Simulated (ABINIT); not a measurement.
# BaTiO3 (R3m) in ABINIT: notebook

One crystal, BaTiO3, is run at these levels: LDA; tasks: one-shot levels of the hybrid PBE0, G0W0 quasiparticle levels, optical spectrum, phonons.

Program: ABINIT 10.8.3 (patched build). These are calculated values, not measurements. Logs are shortened: lines on timing, memory, paths and dates and some standing lists are left out, and cuts for length are marked. The log counts tension as positive stress, the text compression.

## (1) Starting point

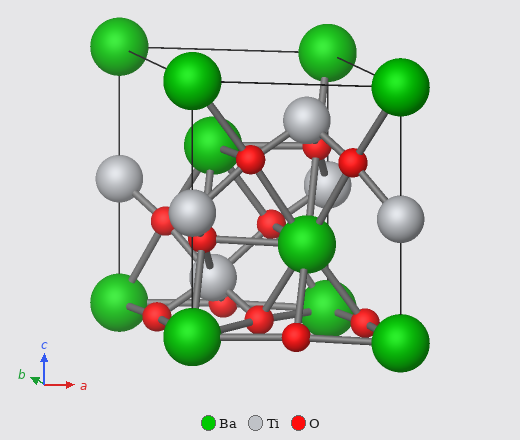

The structure, seen slightly off an axis (barium green, titanium light grey, oxygen red).

## (2) One-shot levels of the hybrid PBE0, LDA

run.abi

```
# Datasets
ndtset 3

# Pseudopotentials
pp_dirpath "./"
pseudos "Ba.upf, Ti.upf, O.upf"

# Structure
acell 7.5668413483 7.5668413483 7.5668413483
rprim
     0.7061002468     0.4076671676     0.5789904333
    -0.7061002468     0.4076671676     0.5789904333
     0.0000000000    -0.8153343352     0.5789904333
ntypat 3
znucl 56 22 8
natom 5
typat 1 2 3 3 3
xred
            0.0            0.0            0.0
   0.4845000000   0.4845000000   0.4845000000
   0.5086000000   0.0175000000   0.5086000000
   0.0175000000   0.5086000000   0.5086000000
   0.5086000000   0.5086000000   0.0175000000

# Plane-wave basis
ecut 35.0

# k points
kptopt 1
ngkpt 4 4 4
nshiftk 1
shiftk 0.0 0.0 0.0
istwfk *1

# Exchange and correlation
ixc 7

# Bands and occupations
occopt 1

# SCF cycle
nstep 80
diemac 6.0

# Output
iomode 3
prteig 0
prtebands 0

# Dataset 1: ground state
nband1 20
tolvrs1 1.0e-12
prtden1 1
prtwf1 0

# Dataset 2: empty bands at fixed density
iscf2 -2
getden2 1
nband2 32
nbdbuf2 4
tolwfr2 1.0e-12
nstep2 120
prtden2 0

# Dataset 3: self-energy
optdriver3 4
getwfk3 2
nband3 28
ecutsigx3 35.0
ecutwfn3 35.0
symsigma3 1
gwcalctyp3 15
ixc_sigma3 41
getden3 1
fftgw3 01
gw_qprange3 -24
```

Potentials or basis: PseudoDojo NC SR LDA v0.4.1 standard.

The run is started by

```bash
> mpirun --bind-to none -np 4 abinit run.abi > log 2>&1
```

run.abo:

```text
.Version 10.8.3 of ABINIT
 DATASET    1 : space group R3 m (#160); Bravais hR (rhombohedral)
================================================================================
 Values of the parameters that define the memory need for DATASET  1.
     intxc =       0    ionmov =       0      iscf =       7    lmnmax =       6
     lnmax =       6     mgfft =      45  mpssoang =       3    mqgrid =    3001
     natom =       5  nloc_mem =       1    nspden =       1   nspinor =       1
    nsppol =       1      nsym =       6    n1xccc =    2501    ntypat =       3
    occopt =       1   xclevel =       1
       mpw =        4337          nfft =       91125          nkpt =          13
================================================================================
================================================================================
[... 13 lines left out ...]
 DATASET    3 : space group R3 m (#160); Bravais hR (rhombohedral)
================================================================================
 Values of the parameters that define the memory need for DATASET  3.
     intxc =       0    ionmov =       0      iscf =       7    lmnmax =       6
     lnmax =       6     mgfft =      45  mpssoang =       3    mqgrid =    3001
     natom =       5  nloc_mem =       1    nspden =       1   nspinor =       1
    nsppol =       1      nsym =       6    n1xccc =    2501    ntypat =       3
    occopt =       1   xclevel =       2
       mpw =        4337          nfft =       91125          nkpt =          13
================================================================================
================================================================================

--------------------------------------------------------------------------------
------------- Echo of variables that govern the present computation ------------
--------------------------------------------------------------------------------
 -outvars: echo values of preprocessed input variables --------
            acell      7.5668413483E+00  7.5668413483E+00  7.5668413483E+00 Bohr
              amu      1.37327000E+02  4.78800000E+01  1.59994000E+01
           diemac      6.00000000E+00
             ecut      3.50000000E+01 Hartree
         ecutsigx1     0.00000000E+00 Hartree
         ecutsigx2     0.00000000E+00 Hartree
         ecutsigx3     3.50000000E+01 Hartree
          ecutwfn1     0.00000000E+00 Hartree
          ecutwfn2     0.00000000E+00 Hartree
          ecutwfn3     3.50000000E+01 Hartree
            fftgw1         21
            fftgw2         21
            fftgw3          1
           getden1          0
           getden2          1
           getden3          1
           getwfk1          0
           getwfk2          0
           getwfk3          2
        gwcalctyp1          0
        gwcalctyp2          0
        gwcalctyp3         15
       gw_qprange1          0
       gw_qprange2          0
       gw_qprange3        -24
             iscf1          7
             iscf2         -2
             iscf3          7
              ixc           7
        ixc_sigma1          1
        ixc_sigma2          1
        ixc_sigma3         41
           jdtset        1    2    3
                       outvar_i_n : Printing only first  50 k-points.
         kptrlatt        4    0    0      0    4    0      0    0    4
          kptrlen      3.02673654E+01
            natom           5
            nband1         20
            nband2         32
            nband3         28
          nbandhf          20
           nbdbuf1          0
           nbdbuf2          4
           nbdbuf3          0
           ndtset           3
            ngfft          45      45      45
             nkpt          13
           nkpthf          64
          npwsigx1          0
          npwsigx2          0
          npwsigx3       4337
            nstep1         80
            nstep2        120
            nstep3         80
             nsym           6
           ntypat           3
        optdriver1          0
        optdriver2          0
        optdriver3          4
           prtden1          1
           prtden2          0
           prtden3          1
        prtebands           0
           prteig           0
[... 397 lines left out ...]

 ==== K-mesh for the wavefunctions ====
 Number of points in the irreducible wedge :    13
 Reduced coordinates and weights :

     1)     0.00000000E+00  0.00000000E+00  0.00000000E+00       0.01563
     2)     2.50000000E-01  0.00000000E+00  0.00000000E+00       0.09375
     3)     5.00000000E-01  0.00000000E+00  0.00000000E+00       0.04688
     4)     2.50000000E-01  2.50000000E-01  0.00000000E+00       0.09375
   [... 9 further points ...]

 Together with  6 symmetry operations and time-reversal symmetry
 yields    64 points in the full Brillouin Zone.

 ==== Q-mesh for screening function ====
 Number of points in the irreducible wedge :    13
 Reduced coordinates and weights :

     1)     0.00000000E+00  0.00000000E+00  0.00000000E+00       0.01563
     2)     2.50000000E-01  0.00000000E+00  0.00000000E+00       0.09375
     3)     5.00000000E-01  0.00000000E+00  0.00000000E+00       0.04688
     4)     2.50000000E-01  2.50000000E-01  0.00000000E+00       0.09375
   [... 9 further points ...]

 Together with  6 symmetry operations and time-reversal symmetry
 yields    64 points in the full Brillouin Zone.

 vcoul_init : cutoff-mode = AUXILIARY_FUNCTION
 q-points for optical limit:   1
     1)      0.000010    0.000020    0.000030
 Number of electrons calculated from density =   40.0000; Expected =   40.0000
 average of density, n =  0.092325
 r_s =    1.3726
 omega_plasma =   29.3100 [eV]

 rdqps: reading QP wavefunctions of the previous step
        looking for file runi_DS3_QPS
 file not found, 1st iteration initialized with KS eigenelements

 Number of electrons calculated from density =   40.0000; Expected =   40.0000
 average of density, n =  0.092325
 r_s =    1.3726
 omega_plasma =   29.3100 [eV]

--------------------------------------------------------------------------------

 QP results after the unitary transformation in the KS subspace:

  Number of electrons    =   40.0000

  QP Band energy    [Ha] = -1.09204160071546E+01
  QP Hartree energy [Ha] =  2.99806520259254E+01

--------------------------------------------------------------------------------

 === KS Band Gaps ===
  >>>> For spin  1
   Minimum direct gap =   2.7306 [eV], located at k-point      :   0.0000  0.0000  0.0000
   Fundamental gap    =   2.3478 [eV], Top of valence bands at :   0.5000  0.5000  0.5000
                                       Bottom of conduction at :   0.0000  0.0000  0.0000
 SIGMA fundamental parameters:
 Hartree-Fock
 number of plane-waves for SigmaX                 4337
 number of plane-waves for SigmaC and W              1
 number of plane-waves for wavefunctions          4337
 number of bands                                    28
 number of independent spin polarizations            1
 number of spinorial components                      1
 number of k-points in IBZ                          13
 number of q-points in IBZ                          13
 number of symmetry operations                       6
 number of k-points in BZ                           64
 number of q-points in BZ                           64
 number of frequencies for dSigma/dE                 1
 frequency step for dSigma/dE [eV]                0.00
 number of omega for Sigma on real axis              0
 max omega for Sigma on real axis  [eV]           0.00
 zcut for avoiding poles [eV]                     0.10

 matrix elements of self-energy operator (all in [eV])

 Self-Consistent on Energies only

--- !SelfEnergy_ee
iteration_state: {dtset: 3, }
kpoint     : [   0.000,    0.000,    0.000, ]
spin       : 1
KS_gap     :    2.731
QP_gap     :    5.817
Delta_QP_KS:    3.086
data: !SigmaeeData |
     Band     E_DFT   <VxcDFT>   E(N-1)  <Hhartree>   SigX  SigC[E(N-1)]    Z     dSigC/dE  Sig[E(N)]  DeltaE  E(N)_pert E(N)_diago
        1   -49.411   -25.218   -49.411   -43.731   -10.629     0.000     1.000     0.000   -10.629    -4.950   -54.361   -54.361
        2   -26.013   -24.002   -26.013   -20.586    -8.758     0.000     1.000     0.000    -8.758    -3.330   -29.344   -29.344
        3   -26.013   -24.002   -26.013   -20.586    -8.758     0.000     1.000     0.000    -8.758    -3.330   -29.344   -29.344
        4   -26.003   -24.000   -26.003   -20.578    -8.744     0.000     1.000     0.000    -8.744    -3.320   -29.323   -29.323
        5   -18.489   -15.218   -18.489   -15.132    -6.206     0.000     1.000     0.000    -6.206    -2.850   -21.338   -21.338
        6   -10.260   -19.172   -10.260    -5.914    -7.751     0.000     1.000     0.000    -7.751    -3.405   -13.666   -13.666
[... 488 lines left out ...]
       27    14.389   -22.288    14.389    19.409    -3.470     0.000     1.000     0.000    -3.470     1.550    15.939    15.939
       28    14.389   -22.288    14.389    19.409    -3.470     0.000     1.000     0.000    -3.470     1.550    15.939    15.939
...

 New Fermi energy :        2.644157E-01 Ha ,    7.195118E+00 eV
 New Exchange energy :    -4.937222E+00 Ha ,   -1.343487E+02 eV

 === QP Band Gaps ===
  >>>> For spin  1
   Minimum direct gap =   5.8166 [eV], located at k-point      :   0.0000  0.0000  0.0000
   Fundamental gap    =   5.5585 [eV], Top of valence bands at :   0.5000  0.5000  0.5000
                                       Bottom of conduction at :   0.0000  0.0000  0.0000

 writing QP data on file : runo_DS3_QPS

 Convergence of QP corrections
 >>>>> For spin  1 <<<<<

== END DATASET(S) ==============================================================
================================================================================

 -outvars: echo values of variables after computation  --------
            acell      7.5668413483E+00  7.5668413483E+00  7.5668413483E+00 Bohr
           etotal1    -1.3739550310E+02
           etotal3     0.0000000000E+00
            fcart1     5.1491439497E-21 -7.1068566277E-20 -3.1280133645E-03
                      -7.8429050614E-20  5.5160573499E-20 -1.2607667968E-03
                      -2.4087647993E-04  1.3907010051E-04  1.4629267204E-03
                       2.4087647993E-04  1.3907010051E-04  1.4629267204E-03
                      -2.8800086541E-20 -2.7814020103E-04  1.4629267204E-03
            fcart3     0.0000000000E+00  0.0000000000E+00  0.0000000000E+00
                       0.0000000000E+00  0.0000000000E+00  0.0000000000E+00
                       0.0000000000E+00  0.0000000000E+00  0.0000000000E+00
                       0.0000000000E+00  0.0000000000E+00  0.0000000000E+00
                       0.0000000000E+00  0.0000000000E+00  0.0000000000E+00
            rprim      7.0610024680E-01  4.0766716760E-01  5.7899043330E-01
                      -7.0610024680E-01  4.0766716760E-01  5.7899043330E-01
                       0.0000000000E+00 -8.1533433520E-01  5.7899043330E-01
           strten1     2.4262042848E-04  2.4262042625E-04  2.4477060039E-04
                       0.0000000000E+00  0.0000000000E+00  0.0000000000E+00
           strten3     0.0000000000E+00  0.0000000000E+00  0.0000000000E+00
                       0.0000000000E+00  0.0000000000E+00  0.0000000000E+00
           xangst      0.0000000000E+00  0.0000000000E+00  0.0000000000E+00
                       1.0939338586E-16  2.1729004658E-16  3.3697849399E+00
                       1.3885197404E+00 -8.0166224595E-01  2.3988417456E+00
                      -1.3885197404E+00 -8.0166224595E-01  2.3988417456E+00
                      -3.9676392794E-16  1.6033244919E+00  2.3988417456E+00
             xred      0.0000000000E+00  0.0000000000E+00  0.0000000000E+00
                       4.8450000000E-01  4.8450000000E-01  4.8450000000E-01
                       5.0860000000E-01  1.7500000000E-02  5.0860000000E-01
                       1.7500000000E-02  5.0860000000E-01  5.0860000000E-01
                       5.0860000000E-01  5.0860000000E-01  1.7500000000E-02
 Calculation completed.
```

Wall time 2.2 min (4 MPI ranks of Arm Neoverse V1, shared host); peak memory 2.7 GiB.

What came out:

```yaml
Band_gap_on_the_k_mesh: 2.35 eV, indirect (least direct gap 2.73 eV)
Band_gap_of_the_one-shot_hybrid: 5.56 eV
Direct_band_gap_of_the_one-shot_hybrid: 5.82 eV
```

Caveat: this release of the barium file is off; spin-orbit coupling is left out, which moves the levels of the heavy elements. A k mesh can miss the band edges.

(Continued in part 2 of 4.)
